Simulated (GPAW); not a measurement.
# The band structure of BP

BP in the cubic space group F4̄3m, with a = 4.538 Å. The plot shows bands computed with PBE in GPAW (a plane-wave cutoff of 600 eV). Dots are the computed points. Zero is the top of the valence band.

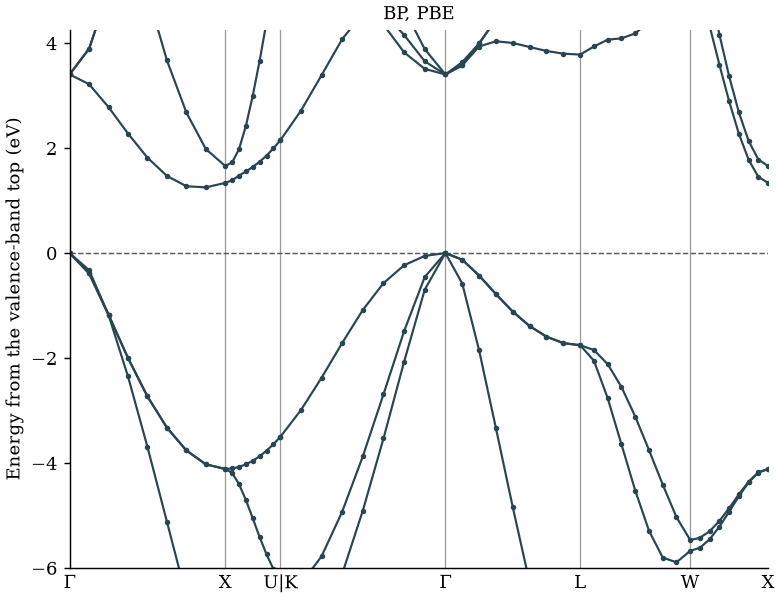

**Where on the path is the highest filled state?** At Γ.

**Where is the bottom of the conduction band?** Between X and Γ (about 12 % of the way from X).

**Is the gap on this path direct, and how large is it?** Indirect, 1.25 eV; the smallest vertical gap is 3.41 eV.

Gaps from PBE tend to fall short of measured ones, often by a third or more.

Measured cost of this study's runs, whether or not they are used above (GPAW, PBE, BP, 2 atoms, cutoff 600 eV), all on 4 MPI ranks of Intel Xeon Platinum 8259CL at 2.50GHz (Skylake/Cascade Lake), shared host:

| run | k-mesh | wall time |
| --- | --- | --- |
| SCF | 8×8×8 | 6.3 s |
| bands | – | 6.3 s |

Each time is that of one step. Some steps read the files of earlier runs, which need not all be listed here.
